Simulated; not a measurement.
# Infrared spectrum of KZnF₃ from first principles

KZnF₃, cubic, space group Pm3̄m (No. 221), a = 3.973 Å. Zone-centre modes computed with LDA by linear response (a plane-wave cutoff of 420 eV and 6 × 6 × 6 k-points), at the computed lattice constants. Each line is drawn with a width of 6 cm⁻¹, chosen for the plot; the lines are those of transverse modes, and the longitudinal ones of polar modes lie higher.

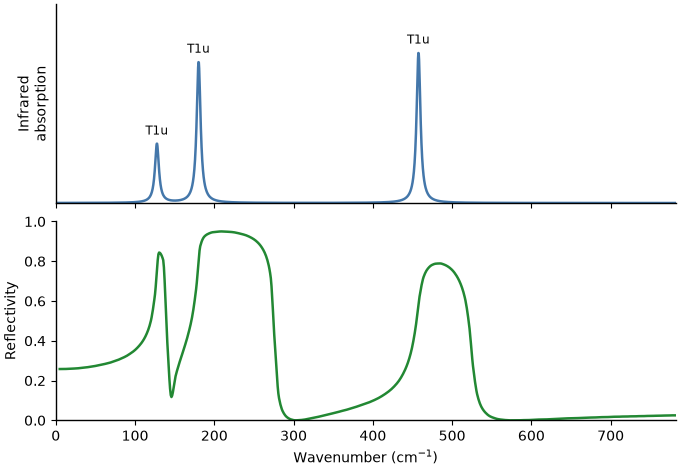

Of the 15 modes at the zone centre three are acoustic. The other 12 lie at four frequencies. The strongest infrared line is the T1u one at 457.6 cm⁻¹. The vibrations raise the dielectric constant from 2.46 (electrons alone) to 9.36. More than 80 % of the light is reflected from about 130 to 135 cm⁻¹ and from about 180 to 265 cm⁻¹: reststrahlen bands. The reflectivity treats each mode as an oscillator whose damping is assumed to be 2 % of its frequency.

| frequency (cm⁻¹) | modes | symmetry | infrared (strongest = 100) |
| --- | --- | --- | --- |
| 127.6 | 3 | T1u | 39 |
| 144.7 | 3 | T2u | 0 |
| 180.2 | 3 | T1u | 94 |
| 457.6 | 3 | T1u | 100 |

Cost of the run (DFPT phonons, LDA, KZnF3, 5 atoms, k-mesh 6×6×6, cutoff 420 eV): 27 s of wall time on 4 threads of Arm Neoverse V1, shared host.
